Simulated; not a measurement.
## The substitutional impurity P_O in ZnO (P6_3mc) at charge 0

Aim: the structure, spin and electronic states of P_O in ZnO (P6_3mc) with charge 0. The model is a cell of 72 host atoms with 1 O taken out and 1 P put in.

Program: an electronic-structure code. Level of theory: plane-wave PAW DFT, r2SCAN; relaxation and single points of a defect supercell. Results are calculated unless marked as measured.

### 1. The structure

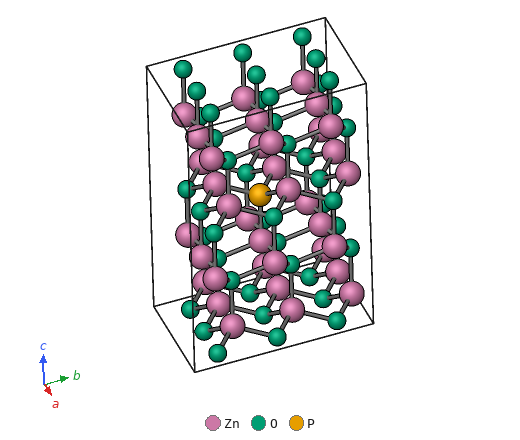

The cell as given, slightly off an axis (zinc pink, oxygen teal, phosphorus orange). Some periodic images of atoms are drawn too.

The cell holds 72 atoms: 36 Zn, 35 O and 1 P. Its edges and angles: a = 9.705 Å, b = 9.705 Å, c = 10.424 Å, α = 90.0°, β = 90.0°, γ = 120.0°. It derives from ZnO (space group P6_3mc). Nearest the centre at fractional (0.556, 0.444, 0.440): P35 at 0.00 Å, Zn30 at 1.97 Å, Zn62 at 1.97 Å, Zn38 at 1.97 Å, Zn33 at 1.98 Å, O32 at 3.21 Å, O28 at 3.21 Å, O64 at 3.21 Å.

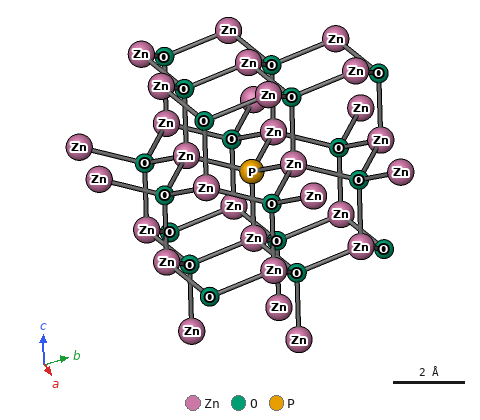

The atoms within 5 Å of the centre.

Screening for the image-charge correction: ε∞ = (5.30, 5.30, 5.34), ε0 = (10.07, 10.07, 10.93), from a response run on this crystal (DFPT, PBEsol) at that run's own cell.

The cell's shortest repeat is 9.7 Å.

The run is spin-polarised, with the moment locked to 1 μB.

### 2. Relaxing the atoms, r2SCAN

Each atom starts 0.05 Å or so off its site in a random direction: a symmetric start keeps its symmetry, and would miss off-centre moves and Jahn–Teller distortions. Forces are taken at one point at (¼, ¼, ¼). The electron count is odd, so at least one spin is unpaired; this run locks the moment at 1 μB.

q0_M1.relax/input.yaml reads:

```yaml
crystal:
  lattice:
    - [9.70468648, 0.0, 0.0]
    - [-4.85234324, 8.40450503, 0.0]
    - [0.0, 0.0, 10.424417]
  atoms:
    - { symbol: Zn, position: [0.22222222, 0.11111111, 0.25020876] }
    - { symbol: Zn, position: [0.11111111, 0.22222222, 0.00020876] }
    - { symbol: O, position: [0.22222222, 0.11111111, 0.43994624] }
    - { symbol: O, position: [0.11111111, 0.22222222, 0.18994624] }
    - { symbol: Zn, position: [0.22222222, 0.11111111, 0.75020876] }
    - { symbol: Zn, position: [0.11111111, 0.22222222, 0.50020876] }
    - { symbol: O, position: [0.22222222, 0.11111111, 0.93994624] }
    - { symbol: O, position: [0.11111111, 0.22222222, 0.68994624] }
    - { symbol: Zn, position: [0.22222222, 0.44444444, 0.25020876] }
    - { symbol: Zn, position: [0.11111111, 0.55555556, 0.00020876] }
    - { symbol: O, position: [0.22222222, 0.44444444, 0.43994624] }
    - { symbol: O, position: [0.11111111, 0.55555556, 0.18994624] }
    - { symbol: Zn, position: [0.22222222, 0.44444444, 0.75020876] }
    - { symbol: Zn, position: [0.11111111, 0.55555556, 0.50020876] }
    - { symbol: O, position: [0.22222222, 0.44444444, 0.93994624] }
    - { symbol: O, position: [0.11111111, 0.55555556, 0.68994624] }
    - { symbol: Zn, position: [0.22222222, 0.77777778, 0.25020876] }
    - { symbol: Zn, position: [0.11111111, 0.88888889, 0.00020876] }
    - { symbol: O, position: [0.22222222, 0.77777778, 0.43994624] }
    - { symbol: O, position: [0.11111111, 0.88888889, 0.18994624] }
    - { symbol: Zn, position: [0.22222222, 0.77777778, 0.75020876] }
    - { symbol: Zn, position: [0.11111111, 0.88888889, 0.50020876] }
    - { symbol: O, position: [0.22222222, 0.77777778, 0.93994624] }
    - { symbol: O, position: [0.11111111, 0.88888889, 0.68994624] }
    - { symbol: Zn, position: [0.55555556, 0.11111111, 0.25020876] }
    - { symbol: Zn, position: [0.44444444, 0.22222222, 0.00020876] }
    - { symbol: O, position: [0.55555556, 0.11111111, 0.43994624] }
    - { symbol: O, position: [0.44444444, 0.22222222, 0.18994624] }
    - { symbol: Zn, position: [0.55555556, 0.11111111, 0.75020876] }
    - { symbol: Zn, position: [0.44444444, 0.22222222, 0.50020876] }
    - { symbol: O, position: [0.55555556, 0.11111111, 0.93994624] }
    - { symbol: O, position: [0.44444444, 0.22222222, 0.68994624] }
    - { symbol: Zn, position: [0.55555556, 0.44444444, 0.25020876] }
    - { symbol: Zn, position: [0.44444444, 0.55555556, 0.00020876] }
    - { symbol: P, position: [0.55555556, 0.44444444, 0.43994624] }
    - { symbol: O, position: [0.44444444, 0.55555556, 0.18994624] }
    - { symbol: Zn, position: [0.55555556, 0.44444444, 0.75020876] }
    - { symbol: Zn, position: [0.44444444, 0.55555556, 0.50020876] }
    - { symbol: O, position: [0.55555556, 0.44444444, 0.93994624] }
    - { symbol: O, position: [0.44444444, 0.55555556, 0.68994624] }
    - { symbol: Zn, position: [0.55555556, 0.77777778, 0.25020876] }
    - { symbol: Zn, position: [0.44444444, 0.88888889, 0.00020876] }
    - { symbol: O, position: [0.55555556, 0.77777778, 0.43994624] }
    - { symbol: O, position: [0.44444444, 0.88888889, 0.18994624] }
    - { symbol: Zn, position: [0.55555556, 0.77777778, 0.75020876] }
    - { symbol: Zn, position: [0.44444444, 0.88888889, 0.50020876] }
    - { symbol: O, position: [0.55555556, 0.77777778, 0.93994624] }
    - { symbol: O, position: [0.44444444, 0.88888889, 0.68994624] }
    - { symbol: Zn, position: [0.88888889, 0.11111111, 0.25020876] }
    - { symbol: Zn, position: [0.77777778, 0.22222222, 0.00020876] }
    - { symbol: O, position: [0.88888889, 0.11111111, 0.43994624] }
    - { symbol: O, position: [0.77777778, 0.22222222, 0.18994624] }
    - { symbol: Zn, position: [0.88888889, 0.11111111, 0.75020876] }
    - { symbol: Zn, position: [0.77777778, 0.22222222, 0.50020876] }
    - { symbol: O, position: [0.88888889, 0.11111111, 0.93994624] }
    - { symbol: O, position: [0.77777778, 0.22222222, 0.68994624] }
    - { symbol: Zn, position: [0.88888889, 0.44444444, 0.25020876] }
    - { symbol: Zn, position: [0.77777778, 0.55555556, 0.00020876] }
    - { symbol: O, position: [0.88888889, 0.44444444, 0.43994624] }
    - { symbol: O, position: [0.77777778, 0.55555556, 0.18994624] }
    - { symbol: Zn, position: [0.88888889, 0.44444444, 0.75020876] }
    - { symbol: Zn, position: [0.77777778, 0.55555556, 0.50020876] }
    - { symbol: O, position: [0.88888889, 0.44444444, 0.93994624] }
    - { symbol: O, position: [0.77777778, 0.55555556, 0.68994624] }
    - { symbol: Zn, position: [0.88888889, 0.77777778, 0.25020876] }
    - { symbol: Zn, position: [0.77777778, 0.88888889, 0.00020876] }
    - { symbol: O, position: [0.88888889, 0.77777778, 0.43994624] }
    - { symbol: O, position: [0.77777778, 0.88888889, 0.18994624] }
    - { symbol: Zn, position: [0.88888889, 0.77777778, 0.75020876] }
    - { symbol: Zn, position: [0.77777778, 0.88888889, 0.50020876] }
    - { symbol: O, position: [0.88888889, 0.77777778, 0.93994624] }
    - { symbol: O, position: [0.77777778, 0.88888889, 0.68994624] }
  host:
    repeats: [3, 3, 2]
    atoms:
      - { symbol: Zn, position: [0.66666667, 0.33333333, 0.50041752] }
      - { symbol: Zn, position: [0.33333333, 0.66666667, 0.00041752] }
      - { symbol: O, position: [0.66666667, 0.33333333, 0.87989248] }
      - { symbol: O, position: [0.33333333, 0.66666667, 0.37989248] }
basis:
  ecutwfc: 500
  xc_grid: 2
hamiltonian:
  xc: r2scan
  pseudopotentials: { kind: paw, paw: { folder: soft_1 } }
kpoints:
  mp_grid: { grid: [1, 1, 1], shift: [0.25, 0.25, 0.25] }
magnetization:
  spin_polarized: true
  initial_magnetization: 1
  spin_locking: { lock_magnetization: hard }
scf:
  occupations: { method: fixed }
  max_iter: 60
output:
  forces: true
  charged_corrections:
    epsilon: [5.3, 5.3, 5.34]
    static_epsilon: [10.07, 10.07, 10.93]
    defect_position: [0.555556, 0.444444, 0.439946]
relax:
  f_tol: 0.02
  max_steps: 80
  random_displacement: { amplitude: 0.05, seed: 9655 }
checkpoint:
  write: "../q0_M1.relax.run"
  compress: false
  write_wavefunctions: true
  write_every: 100000
```

Run with:

```
$ dft run input.yaml --threads 8 --pin off --max-ram 15073MiB --backend cpu --events-out ev --progress --plain --runs-dir out
```

Numbers of over 12 decimals in the logs are rounded to 6 here.

The log of the run:

```text
[... repeated set-up lines and file paths are left out, and long positions are rounded to six places ...]
Warning: This run holds its total moment fixed (magnetization.spin_locking.lock_magnetization: hard) and mixes its density by anderson or broyden (scf.mixing.algorithm, typed or taken by auto). [...]
Engine: dft, aarch64-unknown-linux-gnu
Pseudopotentials: kind: paw
Pseudopotential: Zn, paw, valence charge 12, recommended cutoff 500 eV (meta_gga), soft_1/Zn.paw
Pseudopotential: O, paw, valence charge 6, recommended cutoff 500 eV (meta_gga), soft_1/O.paw
Pseudopotential: P, paw, valence charge 5, recommended cutoff 500 eV (meta_gga), soft_1/P.paw
Functional definition: r2SCAN
  parameter k0 = 0.174
  parameter k1 = 0.065
  parameter a1 = 4.9479
  exchange = r2scan_x(k0 = k0, k1 = k1, a1 = a1)
  correlation = r2scan_c
Crystal: 72 atoms, lattice volume = 850.248 Å³
Basis set: ecut = 500 eV, 21561 PW (Γ), exchange–correlation on 144×144×160 points (8 copies of the dense FFT grid, shifted against one another)
Bands: 396, of which v1, the nominal top of the filled ones, is band 324 counted from 1 (323 counted from 0)
Symmetry: 1 space group operations
k-points: 1
Non-local potential: Zn, projectors of the file, l = 0: 2, l = 1: 2, l = 2: 3, l = 3: 1
Non-local potential: O, projectors of the file, l = 0: 2, l = 1: 2, l = 2: 1
Non-local potential: P, projectors of the file, l = 0: 2, l = 1: 2, l = 2: 1
PAW form: soft (Blöchl's): semilocal exchange-correlation on the pseudo side does not see the compensation charge
PAW frozen core: Zn, regenerated for the run's functional (the file was generated under x = pbe(κ = 0.804, μ = 0.219515), c = pbe(β = 0.066725))
PAW frozen core: O, regenerated for the run's functional (the file was generated under x = pbe(κ = 0.804, μ = 0.219515), c = pbe(β = 0.066725))
PAW frozen core: P, regenerated for the run's functional (the file was generated under x = pbe(κ = 0.804, μ = 0.219515), c = pbe(β = 0.066725))
PAW one-centre angular grid: Zn, 590 points (default); XC on 160 Gauss nodes
PAW one-centre angular grid: O, 302 points (default); XC on 160 Gauss nodes
PAW one-centre angular grid: P, 302 points (default); XC on 160 Gauss nodes
Initial density: superposition of atomic densities (chi_scale 0.1, normalization cell, long waves kept (reshape's long-wave potential 0.39 eV rms))
Starting moments: Σ|m| = 1 μB on 72 of 72 sites
Initial wavefunctions: pseudopotential atomic-orbital guess
Functional: x = r2scan, c = r2scan; τ floored in thin density (d = 2e-4 eV/Å³)
SCF iter   1: F=—  HF=-140422.511890 eV  |F-HF|=—  |Δ(HF+E_count)|=         —  Δρ=6.23e-2 (↑6.06e-2 ↓6.23e-2)  dr2=8.10e1  dr2_τ=3.84e-1  dr2_m=5.23e-2  M=1.000 μB ∫|m|=1.063 μB  β_m=1.20  ethr=3.10e-3  ⟨swp⟩=5.0  Hψ=3312  notcnv=0  defer=138
preconditioner: auto → Resta (q_TF=auto, 2.607 Å⁻¹)  ε∞=5.8  [insulator: Δε(μ)=0.092 eV  Ē_g=14.710 eV  n_scr=242 (ndim 8)  ℏωp=32.4 eV  f_vac=0.000  ε∞_Penn≈5.8]
spin=Collinear: Resta preconditioning applied to the charge; magnetization (m = ρ↑ − ρ↓) channel mixes plain (no charge-response kernel on spin).
SCF iter   2: F=—  HF=-140406.154067 eV  |F-HF|=—  |Δ(HF+E_count)|=    1.64e1  Δρ=3.29e-2 (↑3.29e-2 ↓3.22e-2)  dr2=2.88e1  dr2_τ=8.92e-2  dr2_m=1.66e-2  M=1.000 μB ∫|m|=1.196 μB  β_m=1.20  ethr=3.10e-3  ⟨swp⟩=2.0  Hψ=1449  notcnv=0  defer=137  κ⁻¹=1.0e0(r=1)
SCF iter   3: F=—  HF=-140402.521943 eV  |F-HF|=—  |Δ(HF+E_count)|=    3.63e0  Δρ=1.01e-2 (↑9.06e-3 ↓1.01e-2)  dr2=3.40e0  dr2_τ=1.64e-2  dr2_m=5.03e-2  M=1.000 μB ∫|m|=1.287 μB  β_m=1.20  ethr=3.10e-3  ⟨swp⟩=2.5  Hψ=1455  notcnv=0  defer=138  κ⁻¹=3.8e-2(r=2)
SCF iter   4: F=—  HF=-140402.031504 eV  |F-HF|=—  |Δ(HF+E_count)|=   4.90e-1  Δρ=5.80e-3 (↑5.80e-3 ↓5.54e-3)  dr2=1.03e0  dr2_τ=9.44e-3  dr2_m=1.71e-2  M=1.000 μB ∫|m|=1.215 μB  β_m=1.20  ethr=5.26e-4  ⟨swp⟩=4.0  Hψ=1775  notcnv=0  defer=141  κ⁻¹=1.8e-2(r=3)
SCF iter   5: F=—  HF=-140402.247052 eV  |F-HF|=—  |Δ(HF+E_count)|=   2.16e-1  Δρ=3.99e-3 (↑3.88e-3 ↓3.99e-3)  dr2=3.07e-1  dr2_τ=2.73e-3  dr2_m=4.21e-3  M=1.000 μB ∫|m|=1.218 μB  β_m=1.20  ethr=1.59e-4  ⟨swp⟩=2.5  Hψ=1242  notcnv=0  defer=141  κ⁻¹=4.3e-3(r=4)
SCF iter   6: F=—  HF=-140402.413135 eV  |F-HF|=—  |Δ(HF+E_count)|=   1.66e-1  Δρ=2.42e-3 (↑2.42e-3 ↓2.30e-3)  dr2=1.08e-1  dr2_τ=9.74e-4  dr2_m=1.11e-3  M=1.000 μB ∫|m|=1.167 μB  β_m=1.20  ethr=4.74e-5  ⟨swp⟩=2.5  Hψ=1244  notcnv=0  defer=141  κ⁻¹=1.3e-3(r=5)
SCF iter   7: F=—  HF=-140402.457187 eV  |F-HF|=—  |Δ(HF+E_count)|=   4.41e-2  Δρ=1.23e-3 (↑1.08e-3 ↓1.23e-3)  dr2=2.90e-2  dr2_τ=1.89e-4  dr2_m=2.35e-4  M=1.000 μB ∫|m|=1.139 μB  β_m=1.20  ethr=1.67e-5  ⟨swp⟩=3.0  Hψ=1352  notcnv=0  defer=141  κ⁻¹=2.6e-4(r=6)
SCF iter   8: F=—  HF=-140402.444659 eV  |F-HF|=—  |Δ(HF+E_count)|=   1.25e-2  Δρ=4.70e-4 (↑4.01e-4 ↓4.70e-4)  dr2=5.01e-3  dr2_τ=5.91e-5  dr2_m=1.68e-4  M=1.000 μB ∫|m|=1.143 μB  β_m=1.20  ethr=4.49e-6  ⟨swp⟩=2.5  Hψ=1344  notcnv=0  defer=141  κ⁻¹=8.2e-5(r=7)
SCF iter   9: F=—  HF=-140402.446880 eV  |F-HF|=—  |Δ(HF+E_count)|=   2.22e-3  Δρ=3.63e-4 (↑2.65e-4 ↓3.63e-4)  dr2=2.09e-3  dr2_τ=1.73e-5  dr2_m=7.44e-5  M=1.000 μB ∫|m|=1.144 μB  β_m=1.20  ethr=7.74e-7  ⟨swp⟩=3.0  Hψ=1567  notcnv=0  defer=141  κ⁻¹=1.1e-5(r=8)
[...]
relax step   6: F+E_penalty+E_count = -140406.07941059 eV  Δ(F+E_penalty+E_count) = -4.089e-2 eV  max|allowed force component| = 7.364e-2 eV/Å  Δτ_max = 0.0664 Å  (13 SCF iters, accepted)
relax step   7: F+E_penalty+E_count = -140406.07990064 eV  Δ(F+E_penalty+E_count) = -4.900e-4 eV  max|allowed force component| = 8.130e-2 eV/Å  Δτ_max = 0.0295 Å  (11 SCF iters, accepted)
relax step   8: F+E_penalty+E_count = -140406.08304612 eV  Δ(F+E_penalty+E_count) = -3.145e-3 eV  max|allowed force component| = 1.043e-2 eV/Å  Δτ_max = 0.0162 Å  (10 SCF iters, dr2 threshold 4.17e-7 eV, accepted)
[...]
relax step   9: F+E_penalty+E_count = -140406.08304612 eV  Δ(F+E_penalty+E_count) = -2.561e-9 eV  max|allowed force component| = 1.041e-2 eV/Å  Δτ_max = 0.0000 Å  (2 SCF iters, accepted)
NSCF: frozen V_eff on 1 k-points
the band table was solved once a step of the walk had ended and its energy, with any forces and stress, was formed, with the checks that follow a solve (3082 applications of the Hamiltonian). They found nothing against the state; [...]
iter 1 solved again at ethr=3.77e-12 eV; its pass at ethr=3.10e-3 eV (dr2=2.44e-8 eV) is discarded
SCF iter   1: F=—  HF=-140406.083046 eV  |F-HF|=—  |Δ(HF+E_count)|=         —  Δρ=1.05e-6 (↑8.12e-7 ↓1.05e-6)  dr2=2.43e-8  dr2_τ=9.92e-11  dr2_m=3.23e-10  M=1.000 μB ∫|m|=1.155 μB  β_m=1.20  ethr=3.77e-12  ⟨swp⟩=3.0  Hψ=2950  notcnv=0
SCF iter   2: F=-140406.083046 eV  HF=-140406.083046 eV  |F-HF|=8.73e-10  |Δ(HF+E_count)|=   6.20e-9  Δρ=8.31e-7 (↑6.80e-7 ↓8.31e-7)  dr2=1.85e-8  dr2_τ=5.90e-11  dr2_m=1.16e-10  M=1.000 μB ∫|m|=1.155 μB  ethr=3.76e-12  ⟨swp⟩=3.0  Hψ=2023  notcnv=0
SCF 10 converged in 2 iterations: F = -140406.083046 eV  dr2 = 1.85e-8
NSCF: frozen V_eff on 1 k-points
the band table was solved once a step of the walk had ended and its energy, with any forces and stress, was formed, with the checks that follow a solve (2235 applications of the Hamiltonian). They found nothing against the state; [...]
SCF converged after 2 iterations
Stability not checked: this state was not tested for a lower state beside it, because the mixer in use, unlike msr1, does not test its closes by its own steps (another_mixer; see scf.mixing.algorithm and scf.lower_state_search)
Magnetization: 1.0000 μB (324.0000 up, 323.0000 down)
Absolute magnetization: 1.1633 μB (∫|ρ↑−ρ↓|, with the PAW one-centre terms)
Spin contamination: 0.0058 ħ² per cell (⟨S²⟩ above its minimum at these occupations)
Per-site moments (μB) at R_I (Å): [(0.00029722, 0.810066), (5.999366080932338e-5, 0.810133), (0.000697644, 0.796382), [... 69 left out ...]
Free energy (F): -140406.083046 eV
Harris-Foulkes:  -140406.083046 eV  (|F-HF|=8.73e-10)
Internal energy: -140406.083046 eV  (E = F + TS)
E sigma→0 (E₀):  -140406.083046 eV
Fermi energy:    7.513758 (↑ 7.409903, ↓ 7.513758) eV
--- Per-component energies (eV) ---
  E_band       = 943.049348
  E_kinetic    = 11255.111567
  E_local      = -80075.030141  (includes V_loc(G=0)·N_el)
  E_nonlocal   = 31783.492115
  E_hartree    = 30267.863220
  E_xc         = -5048.962603
  E_vxc        = -5458.704920  (∫ρ·V_xc dr)
  E_paw        = -75400.738725  (= ΣΔE_a)
  E_vpaw       = -17417.416706  (= ΣTr[D̂ρ^β])
  E_aug_tail   = 0.011292  (compensation charges beyond the density's cutoff)
  E_vtau       = 319.862077  (kinetic-family band-sum trace: ∫τ·v_τ [+ j·A + Jᵃ·Aᵃ] dr)
  E_ewald      = -53180.046783
  E_core_change = -7.782989  (= ΣΔE_core)
  E_smearing   = -0.000000  (= −TS)
  E_closure    = 0.000000  (closes the sum)
  Σ components = -140406.083046   (vs F -140406.083046, Δ=0.00e0)
--- Forces (eV/Å), atoms counted from 1 ---
  atom   1  Zn     0.00170606     0.00017167     0.00032510
  atom   2  Zn    -0.00054482     0.00053127    -0.00002841
  [... 25 atoms left out ...]
  atom  28  O     -0.00137696    -0.00118907    -0.00045739
  [... 1 atom left out ...]
  atom  30  Zn    -0.00224695     0.01042626     0.00156453
  [... 1 atom left out ...]
  atom  32  O     -0.00093081    -0.00185963     0.00263987
  atom  33  Zn    -0.00119882     0.00017008     0.00100089
  [... 1 atom left out ...]
  atom  35  P      0.00145631    -0.00672397     0.00214363
  [... 2 atoms left out ...]
  atom  38  Zn    -0.00101169     0.00300052    -0.00007188
  [... 1 atom left out ...]
  atom  40  O      0.00135803    -0.00136203    -0.00235392
  [... 19 atoms left out ...]
  atom  60  O      0.00166100     0.00333443    -0.00377012
  [... 1 atom left out ...]
  atom  62  Zn    -0.00436912     0.00202174     0.00537712
  [... 1 atom left out ...]
  atom  64  O      0.00051889     0.00079848    -0.00092089
  [... 8 atoms left out ...]
  max |Σ_I F_I| component: 2.05e-3 eV/Å
--- Band table (eV) ---
  k-point 0 ↑: bands = ["-12.0267", "-11.9197", "-11.8767", "-11.8364", [... 388 left out ...] "17.6428", "17.6779", "17.8582", "17.9282"]
  k-point 0 ↓: bands = ["-12.0086", "-11.8919", "-11.8642", "-11.8135", [... 388 left out ...] "17.6961", "17.7217", "17.8878", "17.9372"]
--- Relaxed structure (9 steps of the walk, 8 accepted, 0 SCFs on fresh bases) ---
  F+E_penalty+E_count = -140406.08304612 eV   max|allowed force component| = 1.041e-2 eV/Å
  atoms:
    - { symbol: Zn, position: [0.225117, 0.111182, 0.248712] }
    - { symbol: Zn, position: [0.109137, 0.220796, 0.003512] }
    [... 25 atoms left out ...]
    - { symbol: O, position: [0.440305, 0.212676, 0.175520] }
    [... 1 atom left out ...]
    - { symbol: Zn, position: [0.423615, 0.196284, 0.508975] }
    [... 1 atom left out ...]
    - { symbol: O, position: [0.440388, 0.214611, 0.697324] }
    - { symbol: Zn, position: [0.559296, 0.440451, 0.220358] }
    [... 1 atom left out ...]
    - { symbol: P, position: [0.554133, 0.445046, 0.434529] }
    [... 2 atoms left out ...]
    - { symbol: Zn, position: [0.429712, 0.568961, 0.517562] }
    [... 1 atom left out ...]
    - { symbol: O, position: [0.440337, 0.559171, 0.703268] }
    [... 19 atoms left out ...]
    - { symbol: O, position: [0.786988, 0.559364, 0.175438] }
    [... 1 atom left out ...]
    - { symbol: Zn, position: [0.802696, 0.575257, 0.508610] }
    [... 1 atom left out ...]
    - { symbol: O, position: [0.785052, 0.559249, 0.697246] }
    [... 8 atoms left out ...]
```

Elapsed: 7.6 min, on 8 threads of Arm Neoverse V1, shared host; peak memory 5.1 GiB; 59 min of CPU time.

(Continued in part 2 of 2.)

[Logs are printed without paths, hosts, clocks, repeated set-up lines and the standing remarks that a program may print on its own settings, such as how far it seeks lower states.]

[Hosts, paths, dates, database ids (printed as entryN), source tags and the programs' standing remarks are cut or masked in the printed files.]

[A defect's name tells the site on which it was built; relaxed atoms can leave that site.]

[For some hosts the program warned that the k-mesh of the response run may be too coarse for force constants and the static dielectric constant; such warnings are not shown here.]
